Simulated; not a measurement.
# Rb2N3Cl: one candidate of a structure search

Where does this trial cell of Rb2N3Cl go when cell and atoms are let free?

Program: an electronic-structure code. Level of theory: DFT PBE, scalar-relativistic, plane waves, PAW. These are calculated values, not measurements.

1 further run of the same task is left out (it didn't finish).

### Step 1. The structure to begin with

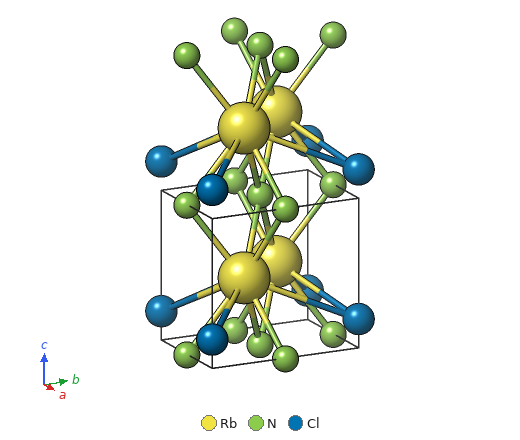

Start, viewed slightly off an axis; rubidium yellow, nitrogen green, chlorine blue. 1×1×2 cells are drawn. Atoms on the faces are drawn again on the opposite ones.

Coordinates:

```
Rb N Cl
1.0
     6.12893    0.00000    0.00000
    -3.06446    5.30781    0.00000
     0.00000    0.00000    4.52671
Rb N Cl
2 3 1
Direct
  0.66667 0.33333 0.49615
  0.33333 0.66667 0.49615
  0.00000 0.50000 0.99502
  0.50000 0.00000 0.99502
  0.50000 0.50000 0.99502
  0.00000 0.00000 0.19263
```

A structure generator made this guess: species swapped into a database cell of NaSn2Pd3 (P6mm, No. 183), with Cl on the Na sites, Rb on the Sn sites and N on the Pd sites. Its size is a rough estimate.

### Step 2. The guess as it stands, on a coarse mesh

Contents of input.yaml:

```yaml
crystal:
  lattice:
    - [6.12892802, 0.0, 0.0]
    - [-3.06446401, 5.30780737, 0.0]
    - [0.0, 0.0, 4.52671353]
  atoms:
    - { symbol: Rb, position: [0.66666667, 0.33333333, 0.49614772] }
    - { symbol: Rb, position: [0.33333333, 0.66666667, 0.49614772] }
    - { symbol: "N", position: [0.0, 0.5, 0.99502307] }
    - { symbol: "N", position: [0.5, 0.0, 0.99502307] }
    - { symbol: "N", position: [0.5, 0.5, 0.99502307] }
    - { symbol: Cl, position: [0.0, 0.0, 0.19263026] }
basis:
  ecutwfc: 420
kpoints:
  mp_grid: { grid: [3, 3, 4] }
hamiltonian:
  xc: pbe
scf:
  occupations: { method: gaussian, width: 0.1 }
  lower_state_search: "off"
output:
  forces: true
  stress: true
  eigenvalues: true
```

The run is started by

```console
$ dft run input.yaml --threads 1 --pin off --max-ram 2048MiB --backend cpu --events-out ev --progress --plain --runs-dir out
```

Output (excerpt; [...] marks lines left out):

```text
[...]
SCF converged after 9 iterations
Free energy (F): -8752.698132 eV
[...]
E sigma→0 (E₀):  -8752.657813 eV
Entropy (-TS):   -0.080637 eV (-13.440 meV/atom)
Fermi energy:    1.986240 eV
[...]
--- Forces (eV/Å), atoms counted from 1 ---
  atom   1  Rb     0.00000000    -0.00000000    -0.16800213
  atom   2  Rb    -0.00000000     0.00000000    -0.16800213
  atom   3  N      0.00000000     0.00000000     0.22292032
  atom   4  N     -0.00000000     0.00000000     0.22292032
  atom   5  N      0.00000000     0.00000000     0.22292032
  atom   6  Cl     0.00000000    -0.00000000    -0.33285830
[...]
--- Stress (GPa, compression-positive) ---
       -4.676684       0.000000       0.000000
        0.000000      -4.676684      -0.000000
        0.000000      -0.000000       3.665462
  P = ⅓ Tr σ = -1.8960 GPa (-18.960 kbar)
--- Band table (eV; the first three rows and the last of 9) ---
  k-point 0: bands = ["-22.7630", "-22.5963", "-11.3297", "-9.9815", "-9.7246", "-9.7246", "-6.9445", "-6.8437", "-6.8437", "-6.6100", "-6.6100", "-6.5576", "-0.1993", "-0.1993", "0.0313", "0.9498", "1.5563", "1.5563", "2.0767", "2.0767", "2.1701", "2.5910", "2.9219", "2.9219", "7.0531", "10.3264"]
[...]
```

Wall time 3.8 s (1 thread of Arm Neoverse V2, shared host); peak memory 0.4 GiB.

From the probe: pressure -1.9 GPa, largest force 0.33 eV/Å, gap on this mesh none (metal). The relaxation goes to the converged mesh at once.

(Part 1 of 3 ends here.)
